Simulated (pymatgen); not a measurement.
# X-ray and neutron powder patterns of MnIn₂Se₄

MnIn₂Se₄ in the trigonal space group R3m, with a = 4.212 Å and c = 40.241 Å (computed by DFT). The two patterns below are simulations from the same structure, for Cu Kα radiation (1.5418 Å) and neutrons of 1.5402 Å (without magnetic scattering). The axis d doesn’t depend on the wavelength, so lines of the same planes stand at the same place.

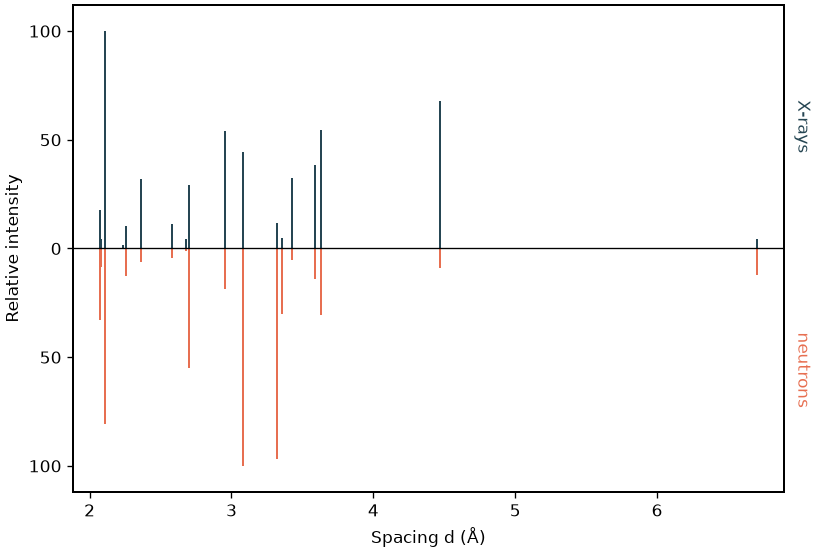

In the range that both cover, (110) (d = 2.106 Å) is the strongest line with X-rays and (107) (d = 3.080 Å) with neutrons. (015) goes from 12 % with X-rays to 97 % with neutrons. (009) goes from 68 % with X-rays to 9 % with neutrons. X-rays scatter from electrons, so In with 49 of them outweighs Mn with 25, and the atoms' scattering falls off towards small d. Neutrons scatter from nuclei, without such a fall-off, and with scattering lengths that have nothing to do with the number of electrons: 4.1 fm for In, 8.0 fm for Se and −3.7 fm for Mn. The negative sign of Mn means a phase opposite to that of the other nuclei. The X-ray pattern was computed with the atoms at rest, the neutron pattern with B factors of 0.3 to 0.5 Å². Both patterns are scaled to their strongest line in the range shown; lines under about 1 % are missing. The structure is taken as given: this run doesn't tell whether it is the form that the compound takes at room conditions.

What the underlying runs cost (pymatgen, MnIn2Se4), all on 1 thread of Arm Neoverse V1, shared host:

| run | wall time |
| --- | --- |
| X-ray powder pattern | 1.4 s |
| neutron powder pattern | 1.4 s |
